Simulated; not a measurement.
# Ca₃GeN: what the electrons do

Space group Pm-3m; the calculation finds a residual pressure of about 2 GPa at this fixed cell.

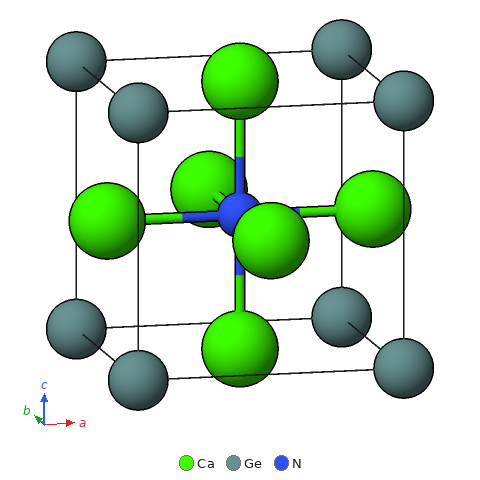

The conventional cell.

Input file:

```
crystal:
  lattice:
    - [4.7573, 0.0, 0.0]
    - [0.0, 4.7573, 0.0]
    - [0.0, 0.0, 4.7573]
  atoms:
    - { symbol: Ca, position: [0.0, 0.5, 0.5] }
    - { symbol: Ca, position: [0.5, 0.0, 0.5] }
    - { symbol: Ca, position: [0.5, 0.5, 0.0] }
    - { symbol: Ge, position: [0.0, 0.0, 0.0] }
    - { symbol: "N", position: [0.5, 0.5, 0.5] }
basis:
  ecutwfc: 500
  fft_grid_basis: typed
kpoints:
  mp_grid: { grid: [6, 6, 6] }
hamiltonian:
  xc: pbe
  pseudopotentials: { kind: paw }
scf:
  occupations: { method: gaussian, width: 0.05 }
output:
  forces: true
  stress: true
  eigenvalues: true
  bader: true
  write_density: true
  volumetric_format: npy
  elf: true
```

Command:

```sh
dft run input.yaml --threads 2 --pin off --max-ram 4096MiB --backend cpu --events-out ev --progress --plain --runs-dir out
```

The picture shows the conventional cell (a = 4.76 Å, b = 4.76 Å, c = 4.76 Å, α = 90.00°, β = 90.00°, γ = 90.00°).

Theory: DFT PBE, scalar-relativistic, plane waves, PAW.

Core electrons are frozen (PAW), so the maps are meaningful between the atoms, not at the nuclei.

## 1. Bonding charge

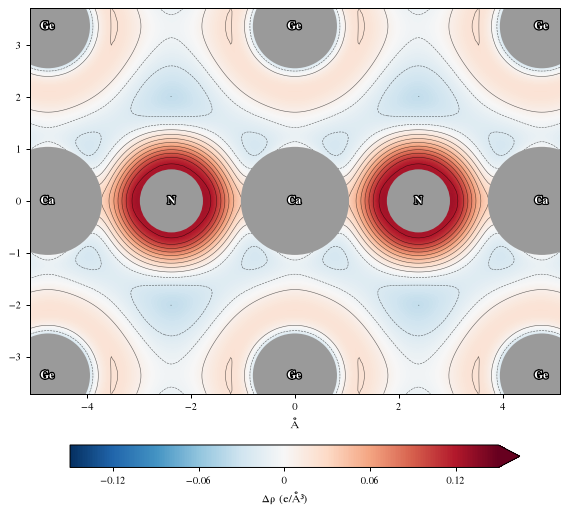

Density of the crystal less the sum of free-atom densities: a map on the (011̄) plane of the conventional cell, with grey discs over the atomic cores. Cores are masked to 1.0 Å (Ca), 0.8 Å (Ge) and 0.6 Å (N).

Q: What does the deformation density say about the bonding?

A: Ca–N (2.38 Å): Δρ is +0.05 e/Å³ at the midpoint (close to a masked core, so read it with care).
Ca–Ca (3.36 Å): Δρ is −0.03 e/Å³ at the midpoint (this contact isn't in the plane drawn).
Ca–Ge (3.36 Å): Δρ is +0.006 e/Å³ at the midpoint.
Over the whole cell, outside the masked cores, the largest gain lies at the edge of the masked core of N, and the largest loss, 0.04 e/Å³, lies 1.5 Å from a calcium nucleus and 2.1 Å from a nitrogen one.
The rearranged charge, half the integral of |Δρ|, is about 0.23 e an atom.
Bader charges: Ca +1.30, Ge −1.97 and N −1.92 e.

## 2. States by energy

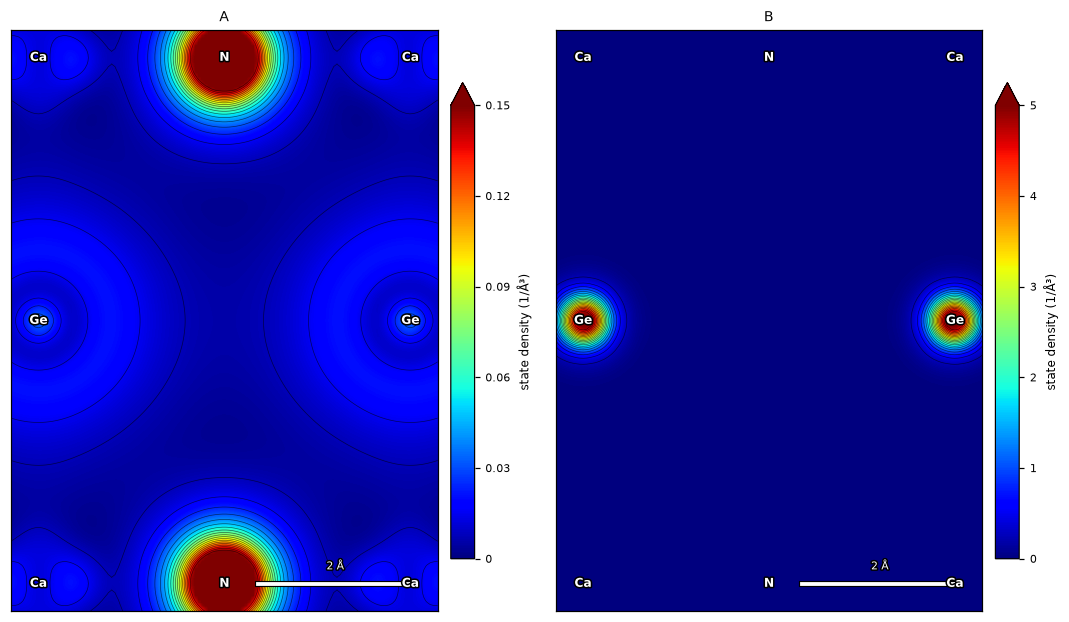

Ca₃GeN: densities of the states in two energy windows, on the (011) plane of the conventional cell.

Q: The windows, about the Fermi level, are −23.14 to −23.07 eV and −1.2 to 0.0 eV. Which panel shows which?

A: Panel A: −1.2 to 0.0 eV, the filled states just under the Fermi level, mainly Ge 4p (50 %) and N 2p (40 %).
Panel B: −23.14 to −23.07 eV, a separate group of bands (semicore or deep states), mainly Ge 3d (over 95 %).
The characters are Löwdin shares on a minimal set of atomic orbitals.

## 3. Another level of theory

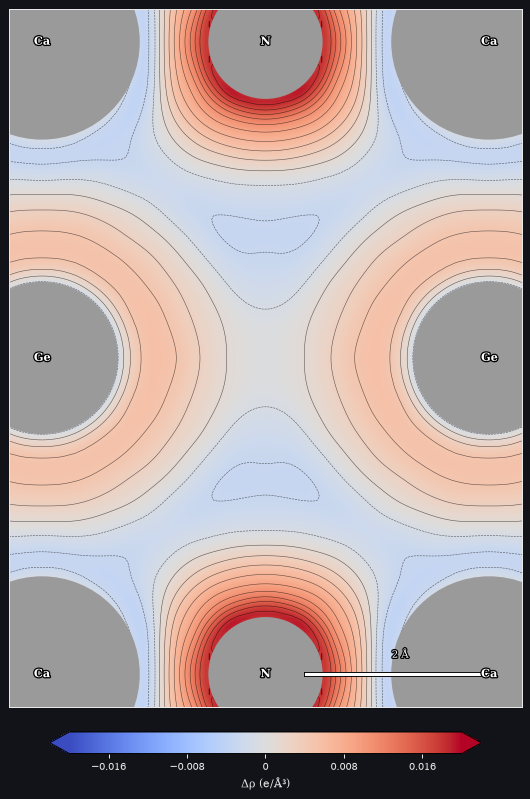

Ca₃GeN: difference of two self-consistent densities at the same geometry, ρ(r2SCAN) − ρ(PBE), on the (011) plane of the conventional cell. Grey discs cover the cores, where the PAW densities can't be compared. Cores are masked to 1.0 Å (Ca), 0.8 Å (Ge) and 0.6 Å (N).

Both runs: unnamed code, scalar-relativistic, plane waves and PAW, same cutoff, k-points and PAW files (made with PBE).

Q: How does the change of level move the electrons?

A: Against PBE, and outside the masked cores, the largest gain lies at the edge of the masked core of N, and the largest loss, 0.004 e/Å³, lies 1.2 Å from a calcium nucleus and 1.7 Å from a nitrogen one. Bader charges are Ca +1.30, Ge −1.97 and N −1.92 e with PBE and Ca +1.36, Ge −2.09 and N −1.99 e with r2SCAN. At this volume the pressure is 2 GPa with PBE and 1 GPa with r2SCAN.

## 4. Taking out a sublattice

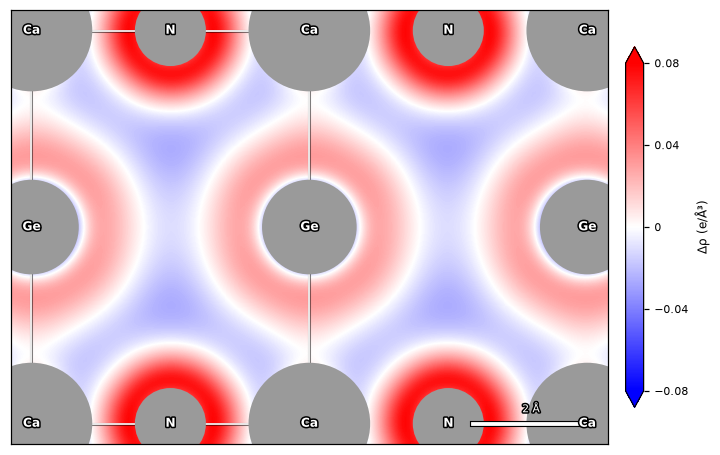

Density of the crystal less the densities of its Ca sublattice and of the rest (Ge and N), each computed alone with the atoms in place (the rest with spin, the Ca sublattice without): a map on the (011̄) plane of the conventional cell, with grey discs over the atomic cores. Cores are masked to 1.0 Å (Ca), 0.8 Å (Ge) and 0.6 Å (N).

Q: How does charge move when the Ca sublattice is put in?

A: Over the whole cell, outside the masked cores, the largest gain, 0.08 e/Å³, lies 0.7 Å from a nitrogen nucleus, and the largest loss, 0.03 e/Å³, lies 1.7 Å from a calcium nucleus and 2.1 Å from a nitrogen one.
- About 0.3 e is rearranged for each Ca atom.
- By Bader's partition Ca carries +1.30 e, so it gives electrons to the rest.

Q: What is E(crystal) − E(Ca sublattice) − E(rest) for each Ca atom?

A: E(crystal) − E(Ca sublattice) − E(rest) is −4.5 eV for each Ca atom (negative: bound). The references are the frozen sublattices, not the elements, so this isn't a formation energy. A moment in a sublattice run without spin would make it less negative.

## 5. Moving an atom

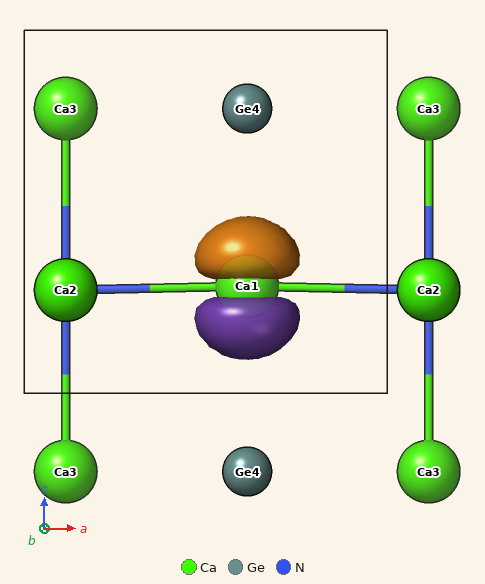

Ca₃GeN: one atom of the 5-atom cell (and its periodic copies) was moved a little. Density after less density before, orange at +0.15 and purple at −0.15 e/Å³, seen along the b axis; cell a = 4.76 Å, b = 4.76 Å, c = 4.76 Å, α = 90.00°, β = 90.00°, γ = 90.00°. The lobes lie largely inside the PAW sphere, where the density is a smoothed one.

Q: Find the displaced atom and its direction.

A: Ca1 moved towards the orange lobe, upwards in the picture. In the run the shift was 0.05 Å along [0 0 1] in the axes of the cell drawn.

Q: What restoring force does the calculation give for this move?

A: The force on it changes by 0.17 eV/Å along the move, against it: a stiffness of about 3.5 eV/Å² for this sublattice shift.

Time and hardware: 6 timed runs behind this (inputs of 2 to 5 atoms) took 5.8 to 38 s of wall time each (median 18 s), on 2 threads of Arm Neoverse N1. The hosts were shared, and the program was a development build.
